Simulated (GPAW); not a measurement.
# Core-hole calculation of the Se K edge in MoSe2 (R3m), part 4 of 4

How does the Se K edge of MoSe2 (R3m) move when the bonds are compressed or stretched?

GPAW 26.7.0; X-ray absorption from dipole matrix elements to empty bands, plane-wave PAW LDA.

So far. Step 8 (Spectrum with FCH, Se atom 2): The scaled spectrum changes by 2 % r.m.s. The highest intensity below 24 eV goes from 1.0 eV (1.94) to 1.2 eV (1.93). Step 10 (Spectrum with FCH, Se atom 2): Against the first run the r.m.s. difference is 2 %. The highest intensity below 24 eV stays at 1.0 eV.

## (12) Spectrum with FCH, Se atom 2

Shorter bonds are expected to push antibonding states and scattering resonances up, and longer ones down; the cell is scaled to test that.

Changed against the first core-hole run: volume scale from 1 to 1.06.

xas.py reads:

```python
import numpy as np
from ase import Atoms
from ase.parallel import parprint, paropen
from gpaw import GPAW, PW, FermiDirac, Mixer, MixerDif, setup_paths
from gpaw.test import gen
setup_paths.insert(0, '.')
gen('Se', name='fch1s', xcname='LDA', corehole=(1, 0, 1), write_xml=True)
from gpaw.mpi import world
world.barrier()

atoms = Atoms('Mo3Se6',
    cell=[[-5.03485101, -2.90687259, 0],
     [5.03485101, -2.90687259, 0],
     [1.67828367, 0.96895753, 6.59077728]],
    scaled_positions=[[0.3333, 0, 0.9999],
     [0.99996667, 0.33333333, 0.9999],
     [0.66663333, 0.66666667, 0.9999],
     [0.5833, 0, 0.7499],
     [0.24996667, 0.33333333, 0.7499],
     [0.91663333, 0.66666667, 0.7499],
     [0.74963333, 0, 0.2489],
     [0.4163, 0.33333333, 0.2489],
     [0.08296667, 0.66666667, 0.2489]],
    pbc=True)
atoms.calc = calc = GPAW(legacy_gpaw=True, mode=PW(430, force_complex_dtype=True), xc='LDA', setups={3: 'fch1s'},
    kpts={'size': (4, 4, 3), 'gamma': True}, occupations=FermiDirac(0.02),
    charge=0, mixer=Mixer(0.1, 5, 50), maxiter=150,
    convergence={'density': 0.0001, 'eigenstates': 1e-6}, txt='scf.txt')
energy = atoms.get_potential_energy() + calc.get_reference_energy()
ef = calc.get_fermi_level()
out = dict(energy=energy, fermi=ef, forces=atoms.get_forces().tolist())
parprint(f'all-electron energy {energy:.4f} eV, Fermi level {ef:.4f} eV')
ev = np.array([[calc.get_eigenvalues(k, s) for k in range(len(calc.get_ibz_k_points()))] for s in range(calc.get_number_of_spins())])
out['homo'], out['lumo'], out['counts'] = ev[ev < ef].max(), ev[ev > ef].min(), sorted(set((ev < ef).sum((0, 2)).tolist()))
out['filled'] = (ev[:, 0] < ef).sum(1).tolist()

from ase.units import Ha
from gpaw.xas import dipole_matrix_elements
nb = int(calc.get_number_of_electrons() / 2) + 133
top, nb = nb, nb + 8 + nb // 12
nscf = calc.fixed_density(kpts={'size': (5, 5, 4), 'gamma': True}, nbands=nb,
    convergence={'bands': top, 'eigenstates': 5e-3}, maxiter=60, txt='nscf.txt')
cell = atoms.cell.array
ops = [cell.T @ U.T @ np.linalg.inv(cell.T) for U in nscf.wfs.kd.symmetry.op_scc]
filled = [39]  # bands filled in the ground state, by spin
E = np.arange(-6, 34, 0.1)
fwhm = np.interp(E, [4, 25], [2.33, 3.5])
Y, X, zero, highest = 0, 0, 1e9, 1e9
for spin in range(nscf.get_number_of_spins()):
    wfs = nscf.wfs
    mine = wfs.bd.get_slice()  # this rank's bands
    A = dipole_matrix_elements(wfs.setups[3])
    eps = np.zeros((wfs.kd.nibzkpts, nb))
    d = np.zeros((3, A.shape[1], wfs.kd.nibzkpts, nb), complex)
    for kpt in wfs.kpt_u:
        if kpt.s == spin and 3 in kpt.P_ani:
            eps[kpt.k, mine] = kpt.eps_n * Ha
            d[:, :, kpt.k, mine] = (kpt.weight * wfs.nspins / 2) ** 0.5 * np.inner(A, kpt.P_ani[3])
    world.sum(eps)
    world.sum(d)
    T = np.einsum('amkn,bmkn->abkn', d, d.conj()).real
    T = sum(np.einsum('ai,ijkn,bj->abkn', R, T, R) for R in ops) / len(ops)
    empty = np.ones_like(eps, bool) & (np.arange(nb) >= filled[spin])
    zero, highest = min(zero, eps[empty].min()), min(highest, eps[:, top - 1].min())
    lines = [(eps, T, empty)] if spin == 0 else lines + [(eps, T, empty)]
for eps, T, empty in lines:
    f = np.einsum('aakn->akn', T).reshape(3, -1)
    x = eps.ravel() - zero
    w = np.interp(x, E, fwhm) / 2.35482
    g = np.exp(-0.5 * ((E[:, None] - x) / w) ** 2) / (w * (2 * np.pi) ** 0.5)
    Y = Y + (f * empty.ravel()) @ g.T
    X = X + (f * ~empty.ravel()) @ g.T
out.update(E=E.round(2).tolist(), xas=Y.tolist(), xes=X.tolist(), zero=zero, valid=highest - zero, nk=len(eps), nb=nb)
for i in range(0, len(E), 10):
    parprint(f'{E[i]:7.2f}', *(f'{v:10.3e}' for v in Y[:, i]))
import json
with paropen('out.json', 'w') as f:
    json.dump(out, f)
```

Launch:

```console
> OMP_NUM_THREADS=1 mpirun -n 4 gpaw python xas.py
```

Numbers of over 12 decimals in the logs are rounded to 6 here.

Output:

```text
Input parameters:
  convergence: {density: 0.0001,
                eigenstates: 1e-06}
  kpts: {gamma: True,
         size: (4, 4, 3)}
  maxiter: 150
  mixer: {backend: pulay,
          beta: 0.1,
          method: separate,
          nmaxold: 5,
          weight: 50}
  mode: {ecut: 430.0,
         force_complex_dtype: True,
         name: pw}
  occupations: {fixmagmom: False,
                name: fermi-dirac,
[...]
*p    :     0.350513
*d    :     0.000000
--------------------------------

Diagonalizing with gridspacing h=0.050

state   all-electron     PAW
-------------------------------
4s:      -1.105925    -1.106630
4p:      -0.649487    -0.650084
*d:                   -0.134651
*f:                   -0.017877
-------------------------------
all-electron energy -713567.6697 eV, Fermi level 7.5209 eV
[...]
32.00  8.451e-08  8.454e-08  9.493e-08
  33.00  8.599e-08  8.597e-08  9.663e-08
[key lines of the parts left out:]
Converged after 17 iterations.
Dipole moment: (0.016325, 0.009425, 0.220004) |e|*Ang
Free energy:    -86.371255
Fermi level: 7.52093
```

The job ended after 2.8 min (4 MPI ranks of Arm Neoverse V2, shared host; peak memory 0.53 GiB).

```csv
E (eV),first run,this run
-2.0,0.05,0.05
-1.0,0.38,0.42
0.0,1.29,1.37
1.0,1.94,1.97
2.0,1.58,1.52
3.0,0.87,0.75
4.0,0.36,0.32
5.0,0.32,0.37
6.0,0.58,0.66
7.0,0.90,0.95
8.0,1.12,1.14
9.0,1.15,1.17
10.0,1.13,1.17
11.0,1.15,1.20
12.0,1.17,1.19
13.0,1.13,1.11
14.0,1.03,0.99
15.0,0.93,0.88
16.0,0.86,0.82
17.0,0.83,0.83
18.0,0.87,0.87
19.0,0.92,0.90
20.0,0.91,0.88
21.0,0.87,0.86
22.0,0.85,0.85
23.0,0.83,0.84
24.0,0.82,0.85
25.0,0.85,0.90
26.0,0.90,0.96
27.0,0.95,1.00
28.0,0.99,1.01
29.0,1.00,1.01
30.0,1.00,0.98
31.0,0.97,0.97
32.0,0.95,0.98
```

The scaled spectrum changes by 4 % r.m.s. The highest intensity below 24 eV stays at 1.0 eV.

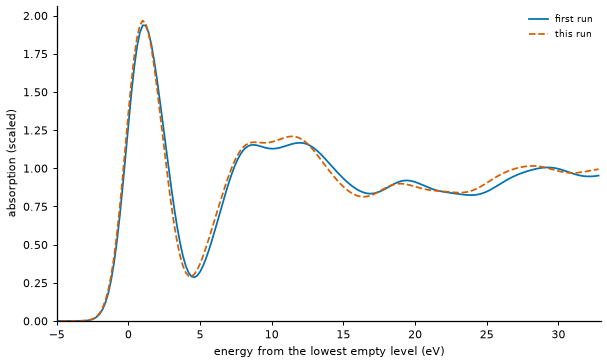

The effect of the change (volume scale from 1 to 1.06).

The photon energy of the zero moves by -0.11 eV.

## (13) The volumes side by side

```csv
volume,nearest distance (Å),shift of the zero (eV),maximum 1 (eV above own zero),maximum 2 (eV above own zero),maximum 3 (eV above own zero)
0.94,2.444,+0.12,1.2,12.6,20.0
0.97,2.470,+0.06,1.2,12.2,19.6
1,2.495,+0.00,1.0,12.0,19.4
1.03,2.519,-0.06,1.0,11.6,19.2
1.06,2.544,-0.11,1.0,11.4,19.0
```

The curves, each shifted by its zero's change so that they share one photon-energy axis, counted from the zero at V × 1:

```csv
E (eV),V × 0.94,V × 0.97,V × 1,V × 1.03,V × 1.06
-2.0,0.03,0.04,0.05,0.06,0.07
-1.0,0.28,0.33,0.38,0.44,0.51
0.0,1.09,1.19,1.29,1.38,1.48
1.0,1.87,1.90,1.94,1.95,1.96
2.0,1.69,1.64,1.58,1.51,1.43
3.0,1.06,0.96,0.87,0.77,0.68
4.0,0.49,0.42,0.36,0.32,0.30
5.0,0.29,0.30,0.32,0.36,0.40
6.0,0.47,0.53,0.58,0.64,0.69
7.0,0.80,0.86,0.90,0.95,0.98
8.0,1.07,1.09,1.12,1.13,1.15
9.0,1.14,1.14,1.15,1.16,1.17
10.0,1.10,1.11,1.13,1.15,1.18
11.0,1.09,1.12,1.15,1.18,1.21
12.0,1.12,1.14,1.17,1.18,1.19
13.0,1.13,1.13,1.13,1.12,1.09
14.0,1.08,1.06,1.03,1.00,0.97
15.0,0.99,0.96,0.93,0.90,0.87
16.0,0.91,0.89,0.86,0.84,0.82
17.0,0.86,0.85,0.83,0.83,0.83
18.0,0.86,0.86,0.87,0.88,0.88
19.0,0.91,0.92,0.92,0.91,0.90
20.0,0.95,0.93,0.91,0.89,0.88
21.0,0.92,0.89,0.87,0.86,0.86
22.0,0.87,0.85,0.85,0.84,0.85
23.0,0.84,0.83,0.83,0.83,0.84
24.0,0.82,0.82,0.82,0.84,0.86
25.0,0.81,0.83,0.85,0.88,0.91
26.0,0.84,0.87,0.90,0.93,0.97
27.0,0.89,0.92,0.95,0.98,1.00
28.0,0.94,0.96,0.99,1.00,1.02
29.0,0.97,0.99,1.00,1.01,1.00
30.0,0.99,1.00,1.00,0.99,0.98
31.0,1.00,0.98,0.97,0.96,0.97
32.0,0.96,0.95,0.95,0.96,0.98
```

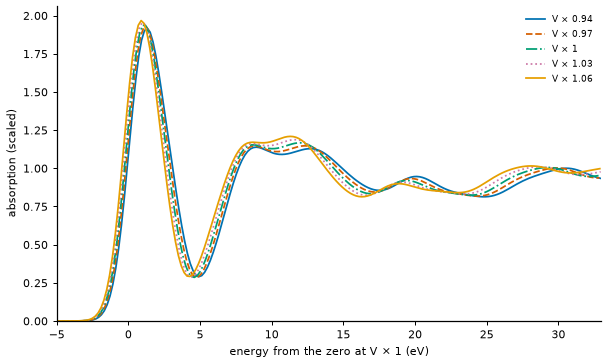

The edge at each volume, on one photon-energy scale.

## (14) Results

```yaml
absorber_and_edge: Se K, atom 2 of the ground-state input (counted from 1)
surroundings: 3 Mo at 2.49 Å (pyramidal, site symmetry 3m)
highest_intensity_below_24_ev: 1.0 eV above the zero, height 1.94
```

From V × 0.94 to V × 1.06 the nearest distance grows by 0.100 Å and the zero moves by -0.23 eV. Above their own zero, the maxima move from 1.2 to 1.0 eV, from 12.6 to 11.4 eV and from 20.0 to 19.0 eV. The Se K edge of atom 2, with 3 Mo at 2.49 Å (pyramidal, site symmetry 3m), has its highest intensity of the first 24 eV at 1.0 eV above the zero, 1.9 times the mean level of the first 20 eV (Gaussian full width 2.33 eV up to 4 eV, rising linearly to 3.5 eV at 25 eV). At the Se K edge of atom 2 polarisation matters most near 0.4 eV, where the curves differ by 1.0 on this scale. The script folds with a Gaussian, whereas the core hole's own line is a Lorentzian, so the onset is too steep and the first peak too high. The crystal has 2 inequivalent Se sites and not all are shown here, while a measurement adds them all. The holes are only 5.7 Å apart, so the shape is probably not converged with cell size; no larger cell was run here. The structure is a published determination, not relaxed.

[Banner, clock and machine lines of the logs are left out without a mark of their own.]

[Logs are printed without paths, hosts, clocks, repeated set-up lines and the standing remarks that a program may print on its own settings, such as how far it seeks lower states.]

[Hosts, paths, dates, database ids (printed as entryN), source tags and the programs' standing remarks are cut or masked in the printed files.]

[Lists of maxima count a maximum above −3 eV only where it reaches 4 % of the highest in the window and stands out from its surroundings by 2 % of it (1.5 % where it reaches 55 %); shoulders and weaker maxima are passed over, and of the rest the first, up to two pre-edge ones and the few strongest are named.]
